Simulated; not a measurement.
# Charge state +2 of V_N-V_Al in AlN (F-43m), part 2 of 2

Wanted: the geometry of V_N-V_Al at charge +2 in AlN (F-43m), and the states that it brings. We take a cell of 54 host atoms with 1 N and 1 Al taken out.

Plane-wave PAW DFT, r2SCAN and PBEsol; relaxation and single points of a defect supercell at fixed charge in a uniform background.

So far: Set-up; Relaxing the atoms, r2SCAN.

## Step 2: Relaxing the atoms, r2SCAN (continued)

Level of this step: plane-wave PAW DFT, r2SCAN; relaxation of all atoms of a defect supercell at fixed charge in a uniform background; PAW set soft_1.

Relaxation path:

```tsv
step	energy less that of the first step (eV)	largest force component (eV/Å)
1	0.0000	2.2797
2	-2.4336	1.4495
3	-3.4603	0.8267
4	-3.5924	0.4804
5	-3.6349	0.1949
6	-3.6481	0.0152
7	-3.6481	0.0159
```

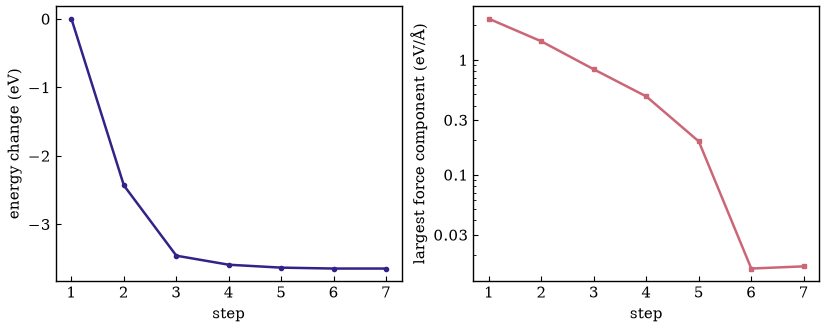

Energy and largest force along the relaxation.

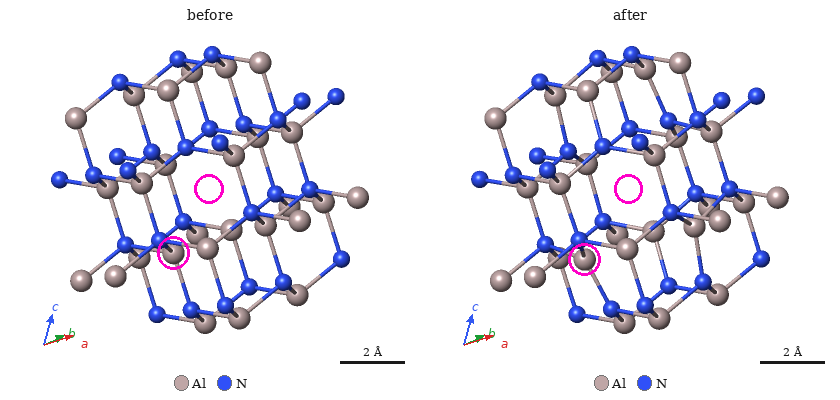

Before and after: the atoms that start within 5 Å of the centre. Al27, which moves most, is ringed if it is among them. A ring with no atom in it marks the empty centre.

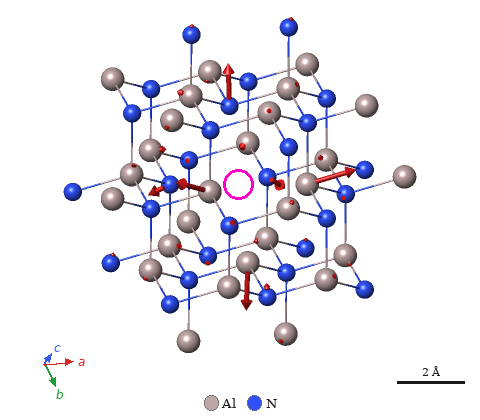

Displacements in the relaxation from the typed sites near the centre, exaggerated, the mean shift taken out; the longest in the cell stands for 0.35 Å. A ring marks the centre wherever it is empty.

The atoms that moved most (Å, from the sites as typed, ahead of the random displacement, the mean shift of all atoms taken out):

```tsv
atom	dx	dy	dz	length
Al27	-0.196	-0.200	-0.215	0.353
Al43	-0.191	0.210	0.201	0.348
Al31	0.211	-0.181	0.181	0.331
N24	-0.204	0.150	-0.184	0.313
N28	0.135	0.084	0.130	0.206
N12	0.099	-0.091	-0.066	0.150
Al7	-0.031	0.025	0.041	0.057
Al25	-0.029	-0.047	-0.010	0.056
```

The largest force component ends at 0.0159 eV/Å, within the tolerance of 0.02 eV/Å. The energy fell by 3.65 eV, counted from the randomly displaced start.

The atoms nearest to the centre after the run:

```tsv
atom	distance (Å)
N12	2.516
N28	2.567
N24	2.663
Al31	2.680
Al43	2.702
Al27	2.704
N10	3.220
Al17	3.221
N38	3.224
Al11	3.226
N44	3.228
Al33	3.234
N22	3.234
Al45	3.236
N16	3.239
N32	3.248
```

## Step 3: Levels and charges at this geometry

Defect states can disperse in a cell of this size, so the energy is taken again at a 2×2×2 shifted mesh, on the relaxed structure. This run also reports how far each state near the gap is spread.

The sampling is now a 2×2×2 shifted mesh.

qp2.point/input.yaml

```yaml
crystal:
  checkpoint: "../qp2.relax.run"
  host: checkpoint
total_charge: 2
basis:
  ecutwfc: 500
  xc_grid: 2
hamiltonian:
  xc: r2scan
  pseudopotentials: { kind: paw, paw: { folder: soft_1 } }
kpoints:
  mp_grid: { grid: [2, 2, 2], shift: [0.5, 0.5, 0.5] }
scf:
  occupations: { method: fermi_dirac, width: 0.01 }
  max_iter: 80
output:
  forces: true
  eigenvalues: true
  charged_corrections:
    epsilon: 4.64
    static_epsilon: 8.51
    defect_position: [0.375, 0.375, 0.541667]
  eigenstates: { localisation: true }
  populations: true
checkpoint:
  read: "../qp2.relax.run"
  write: "../qp2.point.run"
  compress: false
  write_wavefunctions: false
  write_every: 100000
```

Run with:

```
dft run input.yaml --threads 4 --pin off --max-ram 7536MiB --backend cpu --events-out ev --progress --plain --runs-dir out
```

Numbers of over 12 decimals in the logs are rounded to 6 here.

The program printed:

```text
[...]
crystal.checkpoint: the structure is that of <dir>, a `relax` run, at its step 7: its result, under r2scan at a charge of 2 e; 52 atoms read, 0 with a starting moment; crystal.structure_sha256 for this input is
[...]
Crystal: 52 atoms, lattice volume = 563.102 Å³
Basis set: ecut = 500 eV, 14331 PW (Γ), exchange–correlation on 144×144×144 points (8 copies of the dense FFT grid, shifted against one another)
Bands: 155, of which v1, the nominal top of the filled ones, is band 103 counted from 1 (102 counted from 0)
Symmetry: 1 space group operations
[...]
k-points: 4 of 8 (time reversal used)
[...]
SCF iter  13: F=-24146.167866 eV  HF=-24146.167866 eV  |F-HF|=1.45e-8  |Δ(HF+E_count)|=   2.99e-8  Δρ=1.34e-6  dr2=1.78e-8  dr2_τ=8.72e-10  ethr=4.85e-11  ⟨swp⟩=14.8  Hψ=3747  notcnv=0
SCF 1 converged in 13 iterations: F = -24146.167866 eV  dr2 = 1.78e-8
[...]
SCF converged after 13 iterations
Free energy (F): -24146.167866 eV
[...]
Internal energy: -24146.167791 eV  (E = F + TS)
E sigma→0 (E₀):  -24146.167829 eV
Entropy (-TS):   -0.000075 eV (-0.001 meV/atom)
Fermi energy:    7.027477 eV
[...]
--- Forces (eV/Å), atoms counted from 1 ---
  atom   1  Al     0.03584046     0.04865523     0.05537347
  atom   2  N     -0.02686511    -0.02054222    -0.08713605
  [... 7 atoms left out ...]
  atom  10  N      0.02822632    -0.07727544    -0.06878931
  atom  11  Al    -0.01789969     0.15109814     0.16948041
  atom  12  N     -0.11911171    -0.11402151    -0.15495838
  [... 4 atoms left out ...]
  atom  17  Al     0.04480935    -0.05518543    -0.10892189
  [... 6 atoms left out ...]
  atom  24  N      0.22902575    -0.00226812     0.30531411
  [... 2 atoms left out ...]
  atom  27  Al     0.05482285     0.08167040     0.01698838
  atom  28  N     -0.30304848     0.14125849    -0.05614986
  [... 2 atoms left out ...]
  atom  31  Al    -0.00776739    -0.00383635     0.04490182
  [... 6 atoms left out ...]
  atom  38  N     -0.07654038     0.01746685    -0.06571216
  [... 4 atoms left out ...]
  atom  43  Al     0.04750118     0.01228508    -0.02161498
  [... 9 atoms left out ...]
  max |Σ_I F_I| component: 2.02e-2 eV/Å
--- Charged-cell corrections in eV (Makov–Payne, q = +2.000 e, ε = 4.640 of the electrons, 8.510 with the ions) ---
[...]
E_corr1          = +2.170906  (monopole, q²α_M/2εL)
  F Makov-Payne    = n/a  (the rows are of the electrons' constant alone; dft place-levels tells what screens the charge)
[...]
--- Band table (eV) ---
[...]
[... further k-points left out ...]
--- Löwdin populations: 52 sites ---
  site symbol       q [e]
     0     Al      1.8609
     1      N      6.0277
  [... 7 atoms left out ...]
     9      N      6.0293
    10     Al      1.8559
    11      N      5.8524
  [... 4 atoms left out ...]
    16     Al      1.8630
  [... 6 atoms left out ...]
    23      N      5.8344
  [... 2 atoms left out ...]
    26     Al      1.8185
    27      N      5.8813
  [... 2 atoms left out ...]
    30     Al      1.8215
  [... 6 atoms left out ...]
    37      N      6.0280
  [... 4 atoms left out ...]
    42     Al      1.8188
  [... 9 atoms left out ...]
  spilling = 0.008012 (of n_electrons = 206.000000)
```

Elapsed: 78 s, on 4 threads of Arm Neoverse N1, shared host; peak memory 2.4 GiB.

In the SCF lines HF is the Harris–Foulkes energy and dr2 the Hartree energy of the density residual, in eV; the loop may stop once dr2 is under the threshold and the program's other checks hold. Hψ counts applications of the Hamiltonian.

Under r2SCAN at a 2×2×2 shifted mesh the largest force component on this structure is 0.31 eV/Å, so it isn't at rest in these settings.

States next to the filling edge at the first k-point, on the run's own zero (eigenstates.tsv). The participation number counts the atoms that a state is spread over, of 52; bands count from 0.

```tsv
spin	band	energy (eV)	occupation	participation	largest share on	share
both	97	5.859	2.00	22.4	N28	0.12
both	98	5.871	2.00	21.2	N28	0.12
both	99	5.931	2.00	21.2	N28	0.10
both	100	6.091	2.00	24.8	N40	0.07
both	101	6.109	2.00	22.4	N18	0.08
both	102	6.920	2.00	4.2	N28	0.44
both	103	7.133	0.00	4.4	N24	0.34
both	104	8.645	0.00	8.5	Al31	0.20
both	105	11.037	0.00	33.8	Al27	0.06
both	106	11.245	0.00	31.2	Al31	0.07
both	107	11.337	0.00	30.4	Al27	0.10
```

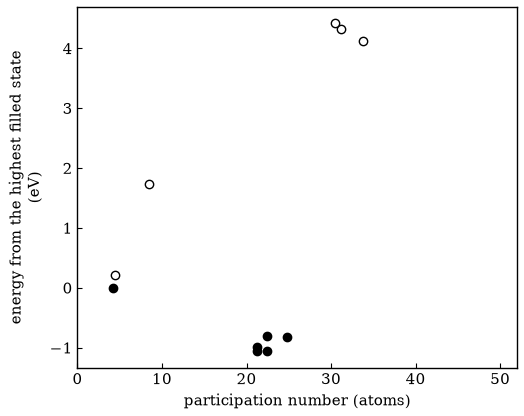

States next to the filling edge at the first k-point: energy against spread. Filled marks are occupied, open marks empty.

Under r2SCAN at the first k-point of a 2×2×2 shifted mesh, the highest filled state is spread over 4 of 52 atoms, and the lowest empty one, 0.21 eV above it, is spread over 4 of 52 atoms.

Valence electrons by atom (Löwdin), nearest atoms first, with the excess over far atoms of the same element, which can also hold differences between inequivalent host sites (the log counts sites from 0):

```tsv
atom	distance from the centre (Å)	electrons	excess
N12	2.52	5.852	-0.170
N28	2.57	5.881	-0.141
N24	2.66	5.834	-0.188
Al31	2.68	1.822	-0.038
Al43	2.70	1.819	-0.041
Al27	2.70	1.818	-0.041
N10	3.22	6.029	0.007
Al17	3.22	1.863	0.003
```

## Step 4: Single point, PBEsol

PBEsol on the same structure is run to see how far the result rests on the functional, though not on the errors that semilocal functionals share.

qp2.pbesol/input.yaml

```yaml
crystal:
  checkpoint: "../qp2.relax.run"
  host: checkpoint
total_charge: 2
basis:
  ecutwfc: 420
  xc_grid: 2
hamiltonian:
  xc: pbesol
  pseudopotentials: { kind: paw, paw: { folder: soft_1 }, xc_functional: pbe }
kpoints:
  mp_grid: { grid: [2, 2, 2], shift: [0.5, 0.5, 0.5] }
scf:
  occupations: { method: fermi_dirac, width: 0.01 }
  max_iter: 80
output:
  forces: true
  eigenvalues: true
  charged_corrections:
    epsilon: 4.64
    static_epsilon: 8.51
    defect_position: [0.375, 0.375, 0.541667]
checkpoint:
  write: "../qp2.pbesol.run"
  compress: false
  write_wavefunctions: false
  write_every: 100000
```

The program printed:

```text
[...]
Crystal: 52 atoms, lattice volume = 563.102 Å³
Basis set: ecut = 420 eV, 10969 PW (Γ), exchange–correlation on 128×128×128 points (8 copies of the dense FFT grid, shifted against one another)
Bands: 155, of which v1, the nominal top of the filled ones, is band 103 counted from 1 (102 counted from 0)
Symmetry: 1 space group operations
[...]
k-points: 4 of 8 (time reversal used)
[...]
SCF iter   1: F=—  HF=-23604.647199 eV  |F-HF|=—  |Δ(HF+E_count)|=         —  Δρ=1.41e-1  dr2=1.40e2  ethr=3.10e-3  ⟨swp⟩=6.0  Hψ=2734  notcnv=0  defer=93
[...]
SCF iter   5: F=—  HF=-23561.021633 eV  |F-HF|=—  |Δ(HF+E_count)|=   5.42e-4  Δρ=1.62e-3  dr2=1.91e-2  ethr=3.30e-5  ⟨swp⟩=2.8  Hψ=489  notcnv=0  defer=48
[...]
atom   1  Al     0.04129735     0.05268439     0.05528053
  atom   2  N     -0.03101731    -0.03300174    -0.09964848
  [... 7 atoms left out ...]
  atom  10  N      0.12466786    -0.10015714    -0.10024927
  atom  11  Al    -0.03685648     0.13981551     0.16268962
  atom  12  N     -0.16764780    -0.07495342    -0.09990226
  [... 4 atoms left out ...]
  atom  17  Al     0.05278238    -0.07229999    -0.08126306
  [... 6 atoms left out ...]
  atom  24  N      0.21891845    -0.01741769     0.30707691
  [... 2 atoms left out ...]
  atom  27  Al     0.10783178     0.13106668     0.08625233
  atom  28  N     -0.33821803     0.09511727    -0.07917911
  [... 2 atoms left out ...]
  atom  31  Al    -0.08642276     0.06123865    -0.02097779
  [... 6 atoms left out ...]
  atom  38  N     -0.10476785     0.04414300    -0.15607546
  [... 4 atoms left out ...]
  atom  43  Al     0.10250463    -0.06395742    -0.07354798
  [... 9 atoms left out ...]
  max |Σ_I F_I| component: 7.50e-5 eV/Å
[...]
E_corr1          = +2.170906  (monopole, q²α_M/2εL)
[...]
--- Band table (eV) ---
[...]
[... further k-points left out ...]
[key lines of the parts left out:]
SCF converged after 10 iterations
Free energy (F): -23561.022507 eV
Fermi energy:    7.064557 eV
```

It took 34 s on 4 threads; peak memory 1.8 GiB; 2.2 min of CPU time.

Under PBEsol at a 2×2×2 shifted mesh the largest force component on this structure is 0.34 eV/Å, so it isn't at rest in these settings. Filled and empty levels lie 0.14 eV apart.

From the caveats of place-levels on the r2SCAN run of this state at a 2×2×2 shifted mesh, each cut to its opening words:

- charge +2: it parts from the run at its places by a charge that spreads by about 1.6 Å along one vector (1.3 Å or more is wide), by its potential at epsilon 4.64, taken [...]
- charge +2: its alignment with the host at atomic sites is doubtful: the mean over the far sites moves by -0.0793 eV from their farther parts to their nearer, more than [...]
- charge +2: its displacements don't fall off away from the defect: farther atoms stand 0.021 Å off the host's places

## Step 5: Results

* charge: +2
* total moment: none, the run has no spin polarisation
* energy over the lowest state of this charge, uncorrected: 0.64 eV
* energy gained in the first finished relaxation of this state as set up: 3.65 eV, from the randomly displaced start
* largest displacement from the ideal sites (r2SCAN): 0.35 Å
* atoms nearest to the centre (r2SCAN): N 2.52, N 2.57, N 2.66, Al 2.68, Al 2.70, Al 2.70 Å
* correction by place-levels, image charge and alignment (r2SCAN): -0.03 eV
* highest filled state at the first k-point: spread over 4 of 52 atoms
* lowest empty state at the first k-point: 0.21 eV above it, spread over 4 of 52 atoms

**Reading.** At charge +2 the cell relaxes by 3.65 eV from its start (a figure that depends in part on that start) in its first finished relaxation; after the last one (r2SCAN) atoms stand up to 0.35 Å from the ideal sites; at the first k-point the highest filled state is spread over 4 of 52 atoms and the lowest empty one lies 0.21 eV above it. place-levels (r2SCAN) holds charge +2 at 2 μB (lowest) and 0 μB (0.55 eV over the lowest), and puts (+2/+1) at 0.70 eV above the valence top, with a gap of 3.92 eV. Another run of this charge, with another spin or start, lies 0.64 eV lower under r2SCAN at a 2×2×2 shifted mesh, so this is not the ground state. The energy fell by 3.648 eV from the randomly displaced start; against the sites as typed, Al27 ends farthest off, by 0.35 Å, once the mean shift is taken out. Under r2SCAN at a 2×2×2 shifted mesh the largest force component on this structure is 0.31 eV/Å, so it isn't at rest in these settings. Limits: r2SCAN makes the gap too small and tends to spread out bound carriers; force components of up to 0.31 eV/Å remain in a run at the final settings.

[Logs are printed without paths, hosts, clocks, repeated set-up lines and the standing remarks that a program may print on its own settings, such as how far it seeks lower states.]

[Hosts, paths, dates, database ids (printed as entryN), source tags and the programs' standing remarks are cut or masked in the printed files.]

[A defect's name tells the site on which it was built; relaxed atoms can leave that site.]

[For some hosts the program warned that the k-mesh of the response run may be too coarse for force constants and the static dielectric constant; such warnings are not shown here.]
